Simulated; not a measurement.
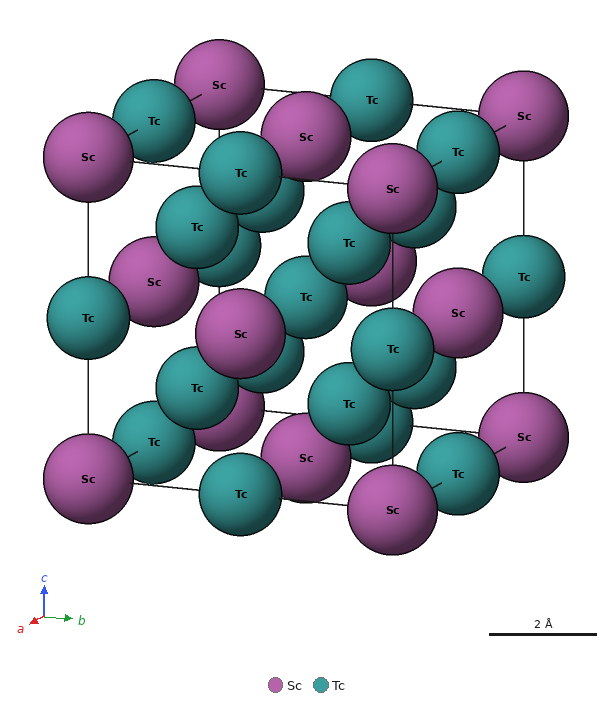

The structure (spheres-only view of the cell 4 times as large as that of the calculation, set on its symmetry axes, seen slightly off an axis).

## Single-point calculation of ScTc₃ (charge +0.5)

The run: single-point calculation of ScTc₃ (Fm-3m, 4 atoms in the cell, total charge +0.5). Method and program: DFT PBEsol, scalar-relativistic, plane waves, PAW, no spin polarisation.

The structure derives from a Materials Project entry.

Output
```
Engine: dft, aarch64-unknown-linux-gnu
Pseudopotentials: kind: paw
Pseudopotential: Sc, paw, valence charge 11, recommended cutoff 420 eV (normal), Sc.paw
Pseudopotential: Tc, paw, valence charge 15, recommended cutoff 500 eV (normal), Tc.paw
Functional definition: PBEsol
  exchange = pbesol_x
  correlation = pbesol_c
Crystal: 4 atoms, lattice volume = 60.976 Å³
Basis set: ecut = 600 eV, 2085 PW (Γ), exchange–correlation on 72×72×72 points (8 copies of the dense FFT grid, shifted against one another)
Bands: 34, of which v1, the nominal top of the filled ones, is band 28 counted from 1 (27 counted from 0)
Symmetry: 48 space group operations
Space group: Fm-3m (ITA 225), of the structure as read, at distance tolerance 3.9e-5 Å
k-points: 47 of 1000
Non-local potential: Sc, projectors of the file, l = 0: 3, l = 1: 2, l = 2: 3, l = 3: 1
Non-local potential: Tc, projectors of the file, l = 0: 3, l = 1: 3, l = 2: 2, l = 3: 2
PAW form: soft (Blöchl's): semilocal exchange-correlation on the pseudo side does not see the compensation charge
PAW frozen core: Sc, regenerated for the run's functional, and the local potential with it (the file was generated under x = pbe(κ = 0.804, μ = 0.2195149727645171), c = pbe(β = 0.06672455060314922))
PAW frozen core: Tc, regenerated for the run's functional, and the local potential with it (the file was generated under x = pbe(κ = 0.804, μ = 0.2195149727645171), c = pbe(β = 0.06672455060314922))
PAW one-centre angular grid: Sc, 590 points (default); XC on 64 Gauss nodes
PAW one-centre angular grid: Tc, 590 points (default); XC on 64 Gauss nodes
Initial density: superposition of atomic densities (chi_scale 0.1, normalization cell, long waves kept (reshape's long-wave potential 0.00 eV rms))
Initial wavefunctions: pseudopotential atomic-orbital guess
Functional: x = pbesol(κ = 0.804, μ = 0.12345679012345678), c = pbesol(β = 0.046)
SCF iter   1: F=—  HF=-18135.412392 eV  |F-HF|=—  |Δ(HF+E_count)|=         —  Δρ=8.00e-2  dr2=5.79e0  ethr=3.10e-3  ⟨swp⟩=3.8  Hψ=4968  notcnv=0
preconditioner: auto → Kerker (q_TF=auto, 2.686 Å⁻¹)  [metal: Δε(μ)=0.023 eV  Ē_g=4.167 eV  σ=0.050 eV  W_gap=0.25  n_scr=14 (ndim 8)  ℏωp=23.1 eV  f_vac=0.000  D(μ)=3.41/eV (n_scr^D=26)]
SCF iter   2: F=—  HF=-18134.719527 eV  |F-HF|=—  |Δ(HF+E_count)|=   6.93e-1  Δρ=3.65e-2  dr2=1.06e0  ethr=3.10e-3  ⟨swp⟩=2.0  Hψ=2255  notcnv=0  defer=68
SCF iter   3: F=—  HF=-18134.573159 eV  |F-HF|=—  |Δ(HF+E_count)|=   1.46e-1  Δρ=5.23e-3  dr2=7.63e-3  ethr=1.92e-3  ⟨swp⟩=2.0  Hψ=2266  notcnv=0  defer=68
SCF iter   4: F=—  HF=-18134.572551 eV  |F-HF|=—  |Δ(HF+E_count)|=   6.07e-4  Δρ=1.29e-3  dr2=9.20e-4  ethr=1.37e-5  ⟨swp⟩=2.5  Hψ=2410  notcnv=0  defer=68
SCF iter   5: F=—  HF=-18134.572424 eV  |F-HF|=—  |Δ(HF+E_count)|=   1.28e-4  Δρ=3.28e-4  dr2=9.04e-5  ethr=1.66e-6  ⟨swp⟩=2.2  Hψ=2058  notcnv=0  defer=68
SCF iter   6: F=—  HF=-18134.572405 eV  |F-HF|=—  |Δ(HF+E_count)|=   1.85e-5  Δρ=3.87e-5  dr2=1.28e-6  ethr=1.63e-7  ⟨swp⟩=2.0  Hψ=2100  notcnv=0  defer=68
SCF iter   7: F=-18134.572405 eV  HF=-18134.572405 eV  |F-HF|=1.51e-8  |Δ(HF+E_count)|=   1.31e-8  Δρ=1.03e-5  dr2=3.38e-8  ethr=1.80e-10  ⟨swp⟩=9.0  Hψ=7081  notcnv=0
SCF 1 converged in 7 iterations: F = -18134.572405 eV  dr2 = 3.38e-8
  greatest PAW one-centre occupation: 0.998 electrons in one spin orbital (limit 2), on the Sc atom at site 0 (counted from 0), in its partial waves of l = 0
SCF converged after 7 iterations
Free energy (F): -18134.572405 eV
Harris-Foulkes:  -18134.572405 eV  (|F-HF|=1.51e-8)
Internal energy: -18134.566621 eV  (E = F + TS)
E sigma→0 (E₀):  -18134.569513 eV
Entropy (-TS):   -0.005785 eV (-1.446 meV/atom)
Fermi energy:    19.332715 eV
--- Per-component energies (eV) ---
  E_band       = -336.252857
  E_kinetic    = 2117.871413
  E_local      = -4427.649191  (includes V_loc(G=0)·N_el)
  E_nonlocal   = 946.765973
  E_hartree    = 1255.172430
  E_xc         = -810.947772
  E_vxc        = -1002.761490  (∫ρ·V_xc dr)
  E_paw        = -10589.953343  (= ΣΔE_a)
  E_vpaw       = -480.815714  (= ΣTr[D̂ρ^β])
  E_aug_tail   = -0.000013  (compensation charges beyond the density's cutoff)
  E_ewald      = -6626.635676
  E_core_change = 0.809559  (= ΣΔE_core)
  E_smearing   = -0.005785  (= −TS)
  E_closure    = -0.000000  (closes the sum)
  E_deformation_potential = 14.844026  (in the stress; not in F)
  Σ components = -18134.572405   (vs F -18134.572405, Δ=0.00e0)
--- Forces (eV/Å), atoms counted from 1 ---
  atom   1  Sc    -0.00000000     0.00000000     0.00000000
  atom   2  Tc     0.00000000     0.00000000    -0.00000000
  atom   3  Tc     0.00000000     0.00000000    -0.00000000
  atom   4  Tc     0.00000000    -0.00000000     0.00000000
  max |Σ_I F_I| component: 2.08e-17 eV/Å
--- Stress (GPa, compression-positive) ---
        2.580237      -0.000000       0.000000
        0.000000       2.580237       0.000000
        0.000000       0.000000       2.580237
  P = ⅓ Tr σ = 2.5802 GPa (25.802 kbar)
--- Band table (eV; the first three rows and the last of 47) ---
  k-point 0: bands = ["-47.7316", "-47.0365", "-47.0139", "-28.4377", "-19.8380", "-19.8380", "-19.8380", "-19.2126", "-19.2126", "-19.2126", "-18.9762", "-18.9762", "-18.9762", "-7.2891", "-7.2891", "-7.2891", "12.7428", "14.6292", "14.6292", "16.8742", "16.8742", "16.8742", "16.9276", "16.9276", "16.9276", "19.1778", "19.1778", "19.1778", "20.4061", "20.4061", "21.1387", "21.1387", "23.7820", "23.7820"]
  k-point 1: bands = ["-47.7303", "-47.0368", "-47.0150", "-28.4383", "-19.8427", "-19.8427", "-19.8408", "-19.2061", "-19.2061", "-19.1972", "-18.9882", "-18.9781", "-18.9781", "-7.2902", "-7.2886", "-7.2886", "12.9017", "14.7311", "14.7311", "16.4610", "16.6957", "16.6957", "17.1011", "17.1011", "17.2694", "19.0958", "19.0958", "19.2183", "20.3709", "20.3709", "21.1361", "21.1362", "23.1598", "23.6881"]
  k-point 2: bands = ["-47.7269", "-47.0375", "-47.0179", "-28.4398", "-19.8546", "-19.8546", "-19.8451", "-19.1893", "-19.1893", "-19.1561", "-19.0229", "-18.9833", "-18.9833", "-7.2929", "-7.2874", "-7.2874", "13.3527", "15.0241", "15.0241", "16.1017", "16.5329", "16.5329", "17.2494", "17.2494", "17.4245", "18.8258", "18.8258", "19.3184", "20.3232", "20.3232", "21.1154", "21.1154", "21.8745", "23.4229"]
  k-point 46: bands = ["-47.7134", "-47.0369", "-47.0325", "-28.4457", "-19.9386", "-19.8800", "-19.8216", "-19.2453", "-19.0421", "-19.0397", "-19.0389", "-19.0332", "-19.0316", "-7.2961", "-7.2845", "-7.2742", "15.0633", "15.2118", "15.4445", "15.7309", "16.5819", "17.0333", "17.4445", "17.5927", "17.6569", "18.3810", "18.4843", "19.2922", "20.2438", "20.2574", "20.3669", "20.9004", "21.6582", "22.4361"]
--- Bader charges: 4 sites ---
  site symbol  charge [e]  shift [e]
     0     Sc      1.3579     0.0002
     1     Tc     -0.3812     0.0001
     2     Tc     -0.3812     0.0001
     3     Tc     -0.0956     0.0000
  estimated error of the sums over rays = 7.7e-4 e
```

This output came from the following input.

The input
```yaml
crystal:
  lattice:
    - [0.0, 3.12398545, 3.12398545]
    - [3.12398545, 0.0, 3.12398545]
    - [3.12398545, 3.12398545, 0.0]
  atoms:
    - { symbol: Sc, position: [0.0, 0.0, 0.0] }
    - { symbol: Tc, position: [0.25, 0.25, 0.25] }
    - { symbol: Tc, position: [0.75, 0.75, 0.75] }
    - { symbol: Tc, position: [0.5, 0.5, 0.5] }
total_charge: 0.5
basis:
  ecutwfc: 600
  fft_grid_basis: typed
kpoints:
  mp_grid: { grid: [10, 10, 10] }
hamiltonian:
  xc: pbesol
scf:
  occupations: { method: gaussian, width: 0.05 }
output:
  forces: true
  stress: true
  eigenvalues: true
  bader: true
  write_density: true
  volumetric_format: npy
```

Command:
```bash
dft run input.yaml --threads 1 --pin off --max-ram 2560MiB --backend cpu --events-out ev --progress --plain --runs-dir out
```

Key numbers

```tsv
quantity	value
outcome	converged
space group (tolerance 0.01 Å)	Fm-3m (225)
electrons treated	55.500
free energy	−18134.5724 eV
Fermi energy	19.333 eV
gap on the k-point mesh	none (metallic)
pressure	2.58 GPa
largest force (length of the vector)	under 0.001 eV/Å
hardware	1 thread of Arm Neoverse V1, 24 GiB of memory available, shared host
wall time	37 s
peak memory	0.42 GiB
```
